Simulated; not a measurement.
# A test for a periodic distortion in a T-TaSe2 monolayer in a cell of 4 units

Aim: test whether a periodic distortion survives relaxation in a T-TaSe2 monolayer in a cell of 4 units, and see what it does to the bands. Spin–orbit coupling is left out of the bands unless a step names it.

Method: DFT, PBEsol, plane-wave PAW, default files, scalar-relativistic.

## 1. Starting point

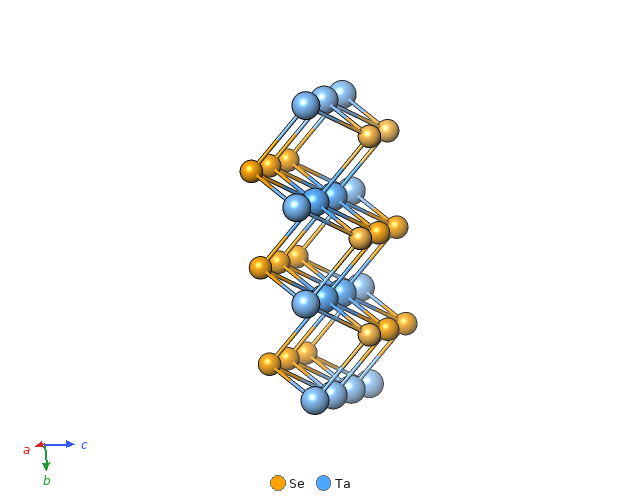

Start, viewed from the side, with the c axis across the page; selenium orange, tantalum blue. Some periodic images of atoms are drawn too.

The cell holds 12 atoms: 8 Se and 4 Ta. Its edges and angles: a = 6.874 Å, b = 6.874 Å, c = 18.202 Å, α = 90.0°, β = 90.0°, γ = 120.0°. It derives from TaSe2. How the cell was made: rattled sheet; phase: T; cells: 4; start displacement (Å): 0.12. Regions: L1, 4 atoms (4 Se); L2, 4 atoms (4 Ta); L3, 4 atoms (4 Se). Vacuum lies along c.

## 2. Effective bands

The supercell folds the bands of 4 small cells together. Projecting each state on the small cell's wave vectors undoes that and gives the initial-state part of what angle-resolved photoemission maps, without matrix elements.

File input.yaml:

```yaml
crystal:
  lattice:
    - [6.874, 0.0, 0.0]
    - [-3.437, 5.953058626, 0.0]
    - [0.0, 0.0, 18.2016666666]
  atoms:
    - { symbol: Se, position: [0.1664676769, 0.3351701782, 0.5900986485] }
    - { symbol: Se, position: [0.6664803639, 0.8351646573, 0.5900996658] }
    - { symbol: Se, position: [0.6664652942, 0.33515883, 0.5900979708] }
    - { symbol: Se, position: [0.1664748538, 0.8351755804, 0.5900992756] }
    - { symbol: Ta, position: [0.3331447358, 0.6685088803, 0.4993086994] }
    - { symbol: Ta, position: [0.833140353, 0.1685027325, 0.4993059932] }
    - { symbol: Ta, position: [0.8331419813, 0.6685040375, 0.4993061768] }
    - { symbol: Ta, position: [0.3331396639, 0.1685070593, 0.499305727] }
    - { symbol: Se, position: [0.4998063928, 0.501843448, 0.4085150989] }
    - { symbol: Se, position: [-0.0001992128, 0.0018275182, 0.408513606] }
    - { symbol: Se, position: [0.4997996655, 0.0018365049, 0.4085143716] }
    - { symbol: Se, position: [-0.0001831781, 0.5018350332, 0.4085148363] }
kpoints:
  mp_grid: { grid: [12, 12, 1] }
scf:
  occupations: { method: fermi_dirac, width: 0.02 }
  n_extra_bands: 16
hamiltonian:
  xc: pbesol
  pseudopotentials: { kind: paw }
output:
  forces: true
  write_potential: true
  volumetric_format: []
  efg: { contact_densities: true }
  dos:
    projected: true
    de: 0.05
    e_range: [-30, 12]
    method: { smearing: { sigma: 0.15, scheme: gaussian } }
  eigenstates:
    kpoints:
      - [-0.33333333, -0.33333333, 0.0]
      - [-0.375, -0.375, 0.0]
      - [-0.41666667, -0.41666667, 0.0]
      - [-0.45833333, -0.45833333, 0.0]
      - [0.5, 0.5, 0.0]
      - [0.45833333, 0.45833333, 0.0]
      # [... 29 more points ...]
      - [-0.25, 0.5, 0.0]
      - [-0.29166667, -0.41666667, 0.0]
    e_range: [-4.0, 2.5]
    unfold: { supercell_matrix: [[2, 0, 0], [0, 2, 0], [0, 0, 1]] }
```

The run is started by

```
> dft run input.yaml --threads 8 --pin off --max-ram 20480MiB --backend cpu --events-out ev --progress --plain --runs-dir out
```

Numbers of over 12 decimals in the logs are rounded to 6 here.

The log of the run:

```text
Warning: the structure is left as typed, atoms and lattice, because the structure lies near a more symmetric one, of 48 operations (crystal.symmetry.tolerance = 1.0e-5, fractional), and moving it onto that would take the farthest atom 1.34 tolerances from where it was typed and change squared lengths in the lattice by 0.00 tolerances, while neither is ever moved by the tolerance or more. A smaller group is found at the tolerance itself, but the structure as moved onto that would lie within a tolerance of the larger one: written back into a deck it would be moved again, so that move is not made either. [rest of the remark cut]
scf.n_extra_bands = 16 over 90 filled bands (N_el = 180.0): the run solves 106 bands
Ta: output.efg is read without spin–orbit coupling, which moves field gradients at and beside such atoms by some per cent and up to a factor of two; PAW files take it under magnetization.noncollinear and magnetization.spin_orbit
Engine: dft, aarch64-unknown-linux-gnu
Pseudopotentials: kind: paw
Pseudopotential: Se, paw, valence charge 16, recommended cutoff 420 eV (normal), Se.paw
Pseudopotential: Ta, paw, valence charge 13, recommended cutoff 420 eV (normal), Ta.paw
Functional definition: PBEsol
  exchange = pbesol_x
  correlation = pbesol_c
Crystal: 12 atoms, lattice volume = 744.836 Å³
Basis set: ecut = 420 eV, 14533 PW (Γ), exchange–correlation on 96×96×250 points (8 copies of the dense FFT grid, shifted against one another)
Bands: 106, of which v1, the nominal top of the filled ones, is band 90 counted from 1 (89 counted from 0)
Symmetry: 1 space group operations
Space group: P1 (ITA 1), of the structure as read, at distance tolerance 4.0e-5 Å
k-points: 74 of 144 (time reversal used)
Non-local potential: Se, projectors of the file, l = 0: 2, l = 1: 2, l = 2: 3, l = 3: 1
Non-local potential: Ta, projectors of the file, l = 0: 3, l = 1: 2, l = 2: 2, l = 3: 1
PAW form: soft (Blöchl's): semilocal exchange-correlation on the pseudo side does not see the compensation charge
PAW frozen core: Se, regenerated for the run's functional, and the local potential with it (the file was generated under x = pbe(κ = 0.804, μ = 0.219515), c = pbe(β = 0.066725))
PAW frozen core: Ta, regenerated for the run's functional, and the local potential with it (the file was generated under x = pbe(κ = 0.804, μ = 0.219515), c = pbe(β = 0.066725))
PAW one-centre angular grid: Se, 590 points (default); XC on 64 Gauss nodes
PAW one-centre angular grid: Ta, 590 points (default); XC on 64 Gauss nodes
Initial density: superposition of atomic densities (neutral atoms: chi_scale 0, normalization atom), corrected by the library's trained network
Initial wavefunctions: pseudopotential atomic-orbital guess
Functional: x = pbesol(κ = 0.804, μ = 0.123457), c = pbesol(β = 0.046)
SCF iter   1: F=—  HF=-82629.124571 eV  |F-HF|=—  |Δ(HF+E_count)|=         —  Δρ=2.06e-3  dr2=8.71e-2  ethr=1.77e-3  ⟨swp⟩=7.8  Hψ=28091  notcnv=0  defer=191
preconditioner: auto → LDOS  [metal: Δε(μ)=0.014 eV  Ē_g=8.074 eV  σ=0.020 eV  W_gap=0.17  n_scr=138 (ndim 8)  ℏωp=11.2 eV  f_vac=0.636  D(μ)=8.13/eV (n_scr^D=38)  β→1.0]
SCF iter   2: F=—  HF=-82629.112506 eV  |F-HF|=—  |Δ(HF+E_count)|=   1.21e-2  Δρ=8.07e-4  dr2=4.51e-3  ethr=4.84e-5  ⟨swp⟩=4.1  Hψ=19751  notcnv=0  defer=522
SCF iter   3: F=—  HF=-82629.110798 eV  |F-HF|=—  |Δ(HF+E_count)|=   1.71e-3  Δρ=3.63e-4  dr2=2.60e-3  ethr=2.51e-6  ⟨swp⟩=2.0  Hψ=14307  notcnv=0  defer=522
SCF iter   4: F=—  HF=-82629.110006 eV  |F-HF|=—  |Δ(HF+E_count)|=   7.92e-4  Δρ=1.40e-4  dr2=4.14e-4  ethr=1.45e-6  ⟨swp⟩=2.0  Hψ=13570  notcnv=0  defer=522
SCF iter   5: F=—  HF=-82629.109907 eV  |F-HF|=—  |Δ(HF+E_count)|=   9.91e-5  Δρ=4.33e-5  dr2=3.15e-5  ethr=2.30e-7  ⟨swp⟩=3.0  Hψ=15347  notcnv=0  defer=522
SCF iter   6: F=—  HF=-82629.109476 eV  |F-HF|=—  |Δ(HF+E_count)|=   4.31e-4  Δρ=8.53e-6  dr2=1.30e-6  ethr=1.75e-8  ⟨swp⟩=2.6  Hψ=13570  notcnv=0  defer=522
SCF iter   7: F=-82629.109477 eV  HF=-82629.109477 eV  |F-HF|=1.15e-7  |Δ(HF+E_count)|=   4.71e-7  Δρ=1.65e-6  dr2=1.79e-8  ethr=5.56e-11  ⟨swp⟩=17.9  Hψ=66840  notcnv=0
SCF 1 converged in 7 iterations: F = -82629.109477 eV  dr2 = 1.79e-8
  greatest PAW one-centre occupation: 1.000 electrons in one spin orbital (limit 2), on the Se atom at site 1 (counted from 0), in its partial waves of l = 2
NSCF: frozen V_eff on 37 k-points
WARN: The output density's exchange-correlation potential varies sharply where the density is thin. Do not read a vacuum level from v_tot or v_xc, or from such a field of the output density. On a cell that repeats whose density bears no net charge and no dipole along the vacuum's axis use v_es (v_loc + v_h of the components); under efield.dipole_correction with no amplitude use v_es + v_field, which holds any externa [...]
SCF converged after 7 iterations
Free energy (F): -82629.109477 eV
Harris-Foulkes:  -82629.109477 eV  (|F-HF|=1.15e-7)
Internal energy: -82629.099228 eV  (E = F + TS)
E sigma→0 (E₀):  -82629.104353 eV
Entropy (-TS):   -0.010248 eV (-0.854 meV/atom)
Fermi energy:    1.091698 eV
--- Per-component energies (eV) ---
  E_band       = -5412.094099
  E_kinetic    = 2416.975018
  E_local      = -133272.423593  (includes V_loc(G=0)·N_el)
  E_nonlocal   = -4673.590660
  E_hartree    = 65218.760178
  E_xc         = -1697.208803
  E_vxc        = -1603.135306  (∫ρ·V_xc dr)
  E_paw        = -48032.134984  (= ΣΔE_a)
  E_vpaw       = 1282.541504  (= ΣTr[D̂ρ^β])
  E_aug_tail   = -0.004050  (compensation charges beyond the density's cutoff)
  E_ewald      = 37401.605476
  E_core_change = 8.922189  (= ΣΔE_core)
  E_smearing   = -0.010248  (= −TS)
  E_closure    = 0.000000  (closes the sum)
  Σ components = -82629.109477   (vs F -82629.109477, Δ=0.00e0)
--- Forces (eV/Å), atoms counted from 1 ---
  atom   1  Se     0.00019878     0.00001823    -0.00087961
  atom   2  Se    -0.00031343     0.00023309    -0.00096356
  atom   3  Se     0.00014017     0.00043776    -0.00093366
  atom   4  Se     0.00000844    -0.00017249    -0.00098201
  atom   5  Ta    -0.00010065    -0.00012913     0.00002374
  atom   6  Ta    -0.00010451    -0.00014743    -0.00007236
  atom   7  Ta     0.00015050    -0.00033686     0.00009711
  atom   8  Ta    -0.00006901    -0.00014394     0.00000586
  atom   9  Se     0.00019374    -0.00021534     0.00083068
  atom  10  Se     0.00003171     0.00033977     0.00092929
  atom  11  Se     0.00030443     0.00009689     0.00095503
  atom  12  Se    -0.00044084     0.00002085     0.00098714
  max |Σ_I F_I| component: 2.36e-6 eV/Å
--- PAW observables at the nuclei: V_zz in 10²¹ V/m², potentials from the cell's mean, atoms counted from 1 ---
  atom   1  Se V_zz =    -3.394365   η = 0.0002   by run symmetry: allowed
            electrostatic potential = -4702.373690 V   contact ρ = 262400.672544 e/Å³
  atom   2  Se V_zz =    -3.394053   η = 0.0006   by run symmetry: allowed
            electrostatic potential = -4702.373673 V   contact ρ = 262400.672794 e/Å³
  atom   3  Se V_zz =    -3.394378   η = 0.0004   by run symmetry: allowed
            electrostatic potential = -4702.373694 V   contact ρ = 262400.672583 e/Å³
  atom   4  Se V_zz =    -3.394240   η = 0.0005   by run symmetry: allowed
            electrostatic potential = -4702.373692 V   contact ρ = 262400.672753 e/Å³
  atom   5  Ta V_zz =   -18.529457   η = 0.0000   by run symmetry: allowed
            electrostatic potential = -14477.073466 V   contact ρ = 8144148.977025 e/Å³
  atom   6  Ta V_zz =   -18.528958   η = 0.0001   by run symmetry: allowed
            electrostatic potential = -14477.073417 V   contact ρ = 8144148.974973 e/Å³
  atom   7  Ta V_zz =   -18.529037   η = 0.0000   by run symmetry: allowed
            electrostatic potential = -14477.073425 V   contact ρ = 8144148.975368 e/Å³
  atom   8  Ta V_zz =   -18.529227   η = 0.0000   by run symmetry: allowed
            electrostatic potential = -14477.073445 V   contact ρ = 8144148.976452 e/Å³
  atom   9  Se V_zz =    -3.394282   η = 0.0004   by run symmetry: allowed
            electrostatic potential = -4702.373702 V   contact ρ = 262400.672449 e/Å³
  atom  10  Se V_zz =    -3.394193   η = 0.0003   by run symmetry: allowed
            electrostatic potential = -4702.373691 V   contact ρ = 262400.672756 e/Å³
  atom  11  Se V_zz =    -3.394156   η = 0.0002   by run symmetry: allowed
            electrostatic potential = -4702.373706 V   contact ρ = 262400.672704 e/Å³
  atom  12  Se V_zz =    -3.394413   η = 0.0004   by run symmetry: allowed
            electrostatic potential = -4702.373721 V   contact ρ = 262400.672653 e/Å³
--- Band table (eV; the first three rows and the last of 74) ---
  k-point 0: bands = [... 86 lower, -0.0742, -0.0742, -0.0742, 1.1441, 1.1441, 1.1733, 1.3233, 1.3233, ... 12 higher]
  k-point 1: bands = [... 86 lower, -0.0566, 0.2336, 0.2337, 0.6879, 0.8659, 1.2066, 1.5929, 1.6001, ... 12 higher]
  k-point 2: bands = [... 86 lower, -0.0073, 0.0660, 0.5302, 0.5987, 0.5988, 1.1667, 1.8423, 1.9306, ... 12 higher]
  k-point 73: bands = [... 86 lower, -0.3388, -0.3387, 0.5322, 0.5323, 1.9710, 1.9710, 2.0920, 2.0921, ... 12 higher]
```

Wall time 3.4 min (8 threads of Arm Neoverse V1, shared host); peak memory 6 GiB.

In the SCF lines HF is the Harris–Foulkes energy and dr2 the Hartree energy of the density residual, in eV; the loop may stop once dr2 is under the threshold and the program's other checks hold. Hψ counts applications of the Hamiltonian.

Numbers from this step:

* free energy: -82629.1095 eV
* energy at zero smearing: -82629.1044 eV
* smearing term TS: 0.01025 eV
* Fermi energy: 1.092 eV
* symmetry operations: 1
* zero of energy: Fermi level
* share of occupied states in no projected shell: 0.0103 of the occupied states in the window
* DOS at the Fermi level: 7.463 states/eV/cell
* work function, upper face: 4.691 eV
* work function, lower face: 4.691 eV

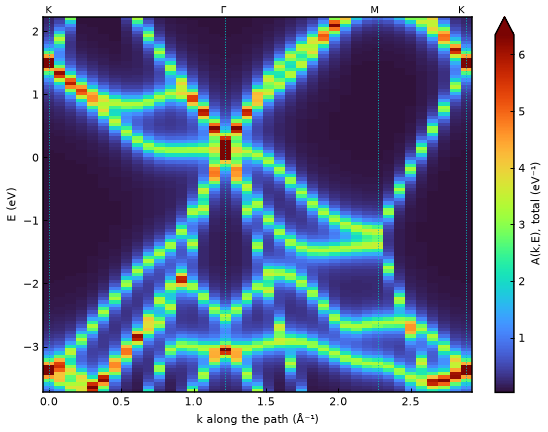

A(k,E), total over k along the path and E. Zero: Fermi level.

Peaks of A(k,E) at the labelled points: for each region the eleven nearest the zero at most, each over 6 % of that point's highest, and the highest may be left out; weight and spread sum the levels within three half widths or 0.3 eV, so near peaks share levels. Peaks of the spectral function:

| point | weight on | E (eV) | A (1/eV) | weight near the peak | rms spread of levels (eV) |
| --- | --- | --- | --- | --- | --- |
| K | total | -3.38 | 9.422 | 3 | 0.011 |
| K | total | 1.5 | 9.535 | 3 | 0.004 |
| Γ | total | -3.06 | 6.483 | 2 | 0 |
| Γ | total | -2.52 | 3.414 | 1 | 0 |
| Γ | total | 0.08 | 11.04 | 5 | 0.084 |
| Γ | total | 0.2 | 9.126 | 5 | 0.084 |
| M | total | -3.28 | 3.274 | 1 | 0 |
| M | total | -2.64 | 3.27 | 1 | 0 |
| M | total | -1.4 | 3.694 | 2 | 0.12 |
| M | total | -1.18 | 3.666 | 2 | 0.12 |

The DOS has structure finer than the step of the table below, so its rows give means over 2 eV, whole bins alone (the curve runs from -16.6 to 3.48 eV). Peaks (eV: height): total -13.2: 17.9, -4.8: 18.2, -4.0: 13.4, -3.5: 15.5; Se 4p -4.8: 13.8, -4.0: 8.38, -3.5: 10.3, -2.6: 11.2; Ta 5d -3.0: 5.04, 0.1: 5.51, 2.7: 8.09, 3.3: 5.55; Se 4s -13.2: 14.6; Ta 6s -14.4: 0.700, -5.6: 0.858, -4.0: 0.190, 2.7: 0.585.

* holds the states left over by the projection beside any projected weight of its own. DOS against E, zero at the Fermi level; means over each step; values in states/eV/cell:

| E (eV) | total | Se 4p | Ta 5d | Se 4s | Ta 6s | Ta 6p* |
| --- | --- | --- | --- | --- | --- | --- |
| -14 | 5.98 | 0.128 | 0.510 | 4.78 | 0.516 | 0.0351 |
| -12 | 2.02 | 0.0267 | 0.154 | 1.80 | 0.0222 | 0.0158 |
| -10 | 0 | 0 | 0 | 0 | 0 | 0 |
| -8 | 0 | 0 | 0 | 0 | 0 | 0 |
| -6 | 4.24 | 2.54 | 0.945 | 0.217 | 0.482 | 0.0548 |
| -4 | 11.6 | 7.67 | 3.29 | 0.281 | 0.153 | 0.205 |
| -2 | 7.94 | 5.93 | 1.65 | 0.143 | 0.0481 | 0.171 |
| 0 | 4.98 | 1.75 | 3.06 | 0.0298 | 0.0280 | 0.110 |
| 2 | 7.38 | 1.52 | 5.45 | 0.0251 | 0.204 | 0.186 |

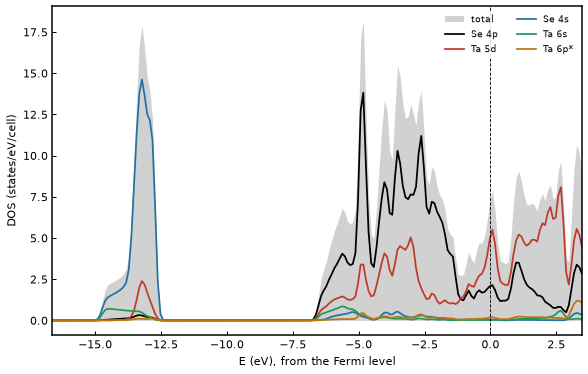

DOS against E.

This run's widths, added to any smearing of the DOS itself: Gaussian 0.15 eV, Lorentzian 0.2 eV plus 0.08 an eV of depth. The intensity by binding energy, zero at the Fermi level; values in % of the maximum within 13 eV:

| binding energy (eV) | 21.2 eV | 100 eV | 600 eV | 1486.7 eV | 9251.7 eV |
| --- | --- | --- | --- | --- | --- |
| 0 | 33.9 | 36.3 | 27.1 | 32.0 | 18.1 |
| 2 | 61.5 | 57.0 | 67.1 | 62.2 | 33.2 |
| 4 | 84.1 | 84.6 | 85.6 | 85.0 | 48.5 |
| 6 | 31.5 | 34.0 | 34.8 | 34.2 | 22.8 |
| 8 | 2.60 | 4.47 | 3.97 | 3.95 | 3.55 |
| 10 | 0.946 | 5.71 | 4.14 | 4.23 | 5.53 |
| 12 | - | 30.1 | 20.1 | 20.7 | 31.0 |
| 14 | - | 57.6 | 38.5 | 39.7 | 61.0 |
| 16 | - | 7.63 | 5.17 | 5.32 | 8.05 |

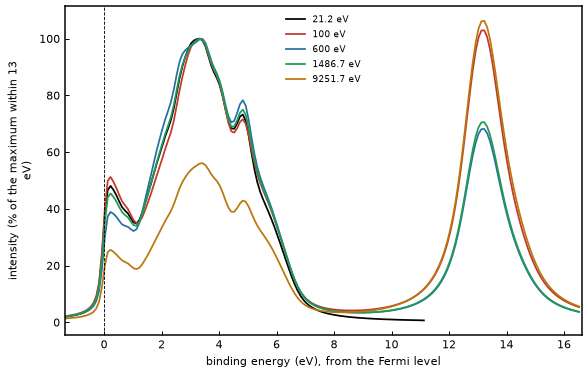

Intensity, plotted against binding energy.

Maxima picked by a test of local sharpness, so broad peaks and shoulders can be missing; peaks within 0.45 eV of a curve's cut are left out. Valence peaks, by row:

| photon energy (eV) | binding energy (eV) | height (% of the maximum within 13 eV) | main shell | its share (%) |
| --- | --- | --- | --- | --- |
| 21.2 | 4.8 | 73.39 | Se 4p | 62.21 |
| 21.2 | 3.3 | 100 | Se 4p | 52.34 |
| 21.2 | 0.2 | 48.26 | Ta 5d | 74.85 |
| 100 | 13.2 | 103.2 | Se 4s | 89.77 |
| 100 | 4.8 | 71.6 | Se 4p | 48.31 |
| 100 | 3.35 | 100 | Ta 5d | 53.85 |
| 100 | 0.2 | 51.49 | Ta 5d | 80.11 |
| 600 | 13.2 | 68.32 | Se 4s | 89.76 |
| 600 | 4.8 | 78.29 | Se 4p | 72.45 |
| 600 | 3.4 | 100 | Se 4p | 65.67 |
| 600 | 0.2 | 38.91 | Ta 5d | 59.53 |
| 1487 | 13.2 | 70.72 | Se 4s | 87.29 |
| 1487 | 4.8 | 75 | Se 4p | 61.35 |
| 1487 | 3.35 | 100 | Se 4p | 53.06 |
| 1487 | 0.2 | 45.56 | Ta 5d | 71.54 |
| 9252 | 13.2 | 106.5 | Se 4s | 93.86 |
| 9252 | 4.85 | 42.98 | Se 4p | 48.75 |
| 9252 | 3.4 | 56.14 | Se 4p | 43.25 |
| 9252 | 0.2 | 25.63 | Ta 5d | 72.81 |

From the Fermi level. The planar mean, electrostatic potential by z:

| z (Å) | planar mean, electrostatic potential (eV) |
| --- | --- |
| 0 | 4.69 |
| 1 | 4.69 |
| 2 | 4.69 |
| 3 | 4.69 |
| 4 | 4.69 |
| 5 | 4.66 |
| 6 | 4.05 |
| 7 | -3.27 |
| 8 | -5.66 |
| 9 | -15.3 |
| 10 | -6.16 |
| 11 | -3.87 |
| 12 | 3.58 |
| 13 | 4.64 |
| 14 | 4.69 |
| 15 | 4.69 |
| 16 | 4.69 |
| 17 | 4.69 |
| 18 | 4.69 |

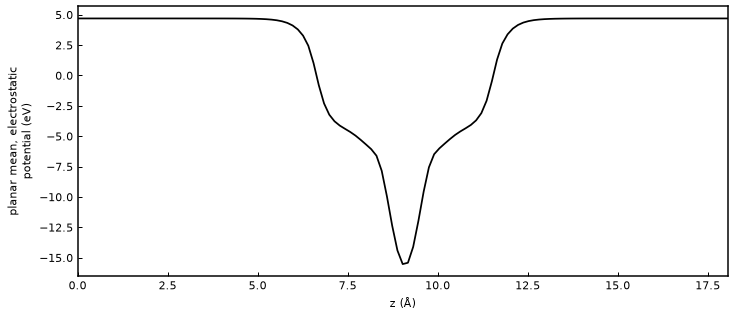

Planar mean, electrostatic potential, plotted against z.

The intensity has structure finer than the step of the table below, so its rows give means over 2 eV, whole bins alone (the curve runs from -16.6 to 1.38 eV). Peaks (eV: height): Se K-beta valence -3.2: 100.0; Se K-beta valence, E along x -3.2: 94.8; Se K-beta valence, E along y -3.2: 94.8; Se K-beta valence, E along z -3.3: 110; Se L3-N1 -13.2: 99.9.

Shapes are the site's partial DOS without matrix elements, which overweights lines from ligand s bands. Intensity against emission energy less the core level's binding energy, zero at the Fermi level; means over each step; values in % of the unpolarised maximum:

| emission energy less the core level's binding energy (eV) | Se K-beta valence | Se K-beta valence, E along x | Se K-beta valence, E along y | Se K-beta valence, E along z | Se L3-N1 | Ta L-beta5 |
| --- | --- | --- | --- | --- | --- | --- |
| -14 | 3.64 | 3.64 | 3.64 | 3.63 | 71.5 | 16.7 |
| -12 | 4.93 | 4.92 | 4.92 | 4.94 | 53.0 | 19.9 |
| -10 | 7.90 | 7.95 | 7.95 | 7.79 | 11.6 | 23.4 |
| -8 | 18.2 | 18.6 | 18.6 | 17.3 | 5.14 | 37.1 |
| -6 | 52.8 | 53.6 | 53.6 | 51.2 | 6.61 | 66.5 |
| -4 | 93.1 | 89.1 | 89.1 | 101 | 7.97 | 95.3 |
| -2 | 80.9 | 77.5 | 77.5 | 87.6 | 4.90 | 91.1 |
| 0 | 33.6 | 33.3 | 33.3 | 33.8 | 1.73 | 63.8 |

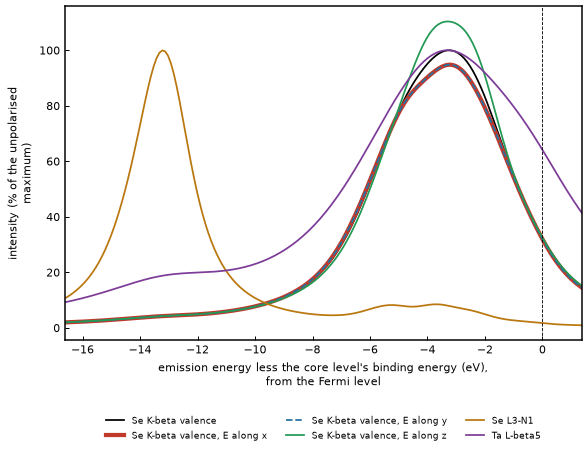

Intensity, plotted against emission energy less the core level's binding energy.

Sums over each group's atoms; left-over states aren't shared out by site. Site centres, by row:

| group | element | shell | occupied states | centre of occupied part (eV) | centre up to the window's top (eV) |
| --- | --- | --- | --- | --- | --- |
| layer 1 | Se | 4s | 7.243 | -12.44 | -12.17 |
| layer 1 | Se | 4p | 17.14 | -3.549 | -2.711 |
| layer 2 | Ta | 6s | 2.467 | -8.933 | -7.081 |
| layer 2 | Ta | 5d | 15.8 | -3.929 | -0.9125 |
| layer 3 | Se | 4s | 7.243 | -12.44 | -12.17 |
| layer 3 | Se | 4p | 17.14 | -3.549 | -2.711 |

The spectra weight each projected shell by its atomic cross section (Dirac–Hartree–Slater) and angular factor, for unpolarised light with the analyser at 90° from the beam. Broadening, on top of any smearing of the DOS itself: a Gaussian of 0.15 eV and a Lorentzian of 0.2 eV plus 0.08 times the binding energy (full widths), Fermi edge at 20 K. Each atom is damped by exp[−depth/(λ cos θ)], θ = 0° from the normal, λ from the universal curve. The files freeze Ta 4f, so the spectra stop above those lines. Curves are cut 10 eV under the photon energy, above any shell that the free atom's threshold puts out of reach, or at the lower edge of the window: 11.2 eV at 21.2 eV, 16.6 eV at 100 eV, 16.6 eV at 600 eV, 16.6 eV at 1486.7 eV and 16.6 eV at 9251.7 eV. A star in tables and legends marks shells that hold the states left over by the projection (1.0 % of the filled ones), a stand-in for orbitals that the files don't project on. Dipole terms alone, which is rough above 3 keV; no background, satellites or final-state effects.

How the area divides among the shells (%):

| shell | 21.2 eV | 100 eV | 600 eV | 1486.7 eV | 9251.7 eV |
| --- | --- | --- | --- | --- | --- |
| Se 4s | 0.0 | 37.4 | 27.8 | 27.9 | 53.7 |
| Se 4p | 55.3 | 26.7 | 49.2 | 39.9 | 21.6 |
| Ta 6s | 0.0 | 0.7 | 0.8 | 1.0 | 3.2 |
| Ta 5d | 44.6 | 35.1 | 22.1 | 31.1 | 21.1 |

Cross sections used, in Mb an electron:

| shell | 21.2 eV | 100 eV | 600 eV | 1486.7 eV | 9251.7 eV |
| --- | --- | --- | --- | --- | --- |
| Se 4s | - | 0.065 | 0.0052 | 0.0011 | 2.4e-5 |
| Se 4p | 2.0 | 0.027 | 0.0041 | 6.9e-4 | 4.9e-6 |
| Ta 6s | 0.025 | 0.0085 | 9.1e-4 | 2.3e-4 | 8.5e-6 |
| Ta 5d | 5.2 | 0.059 | 0.0046 | 0.0012 | 1.0e-5 |

[end of part 1 of 2]

[Logs are printed without paths, hosts, clocks, repeated set-up lines and the standing remarks that a program may print on its own settings, such as how far it seeks lower states.]

[Hosts, paths, dates, database ids (printed as entryN), source tags and the programs' standing remarks are cut or masked in the printed files.]

[Maps of the electrostatic potential energy from the program leave out the sawtooth potential of an applied field or a dipole correction, so their vacuum need not be flat; work functions include it.]
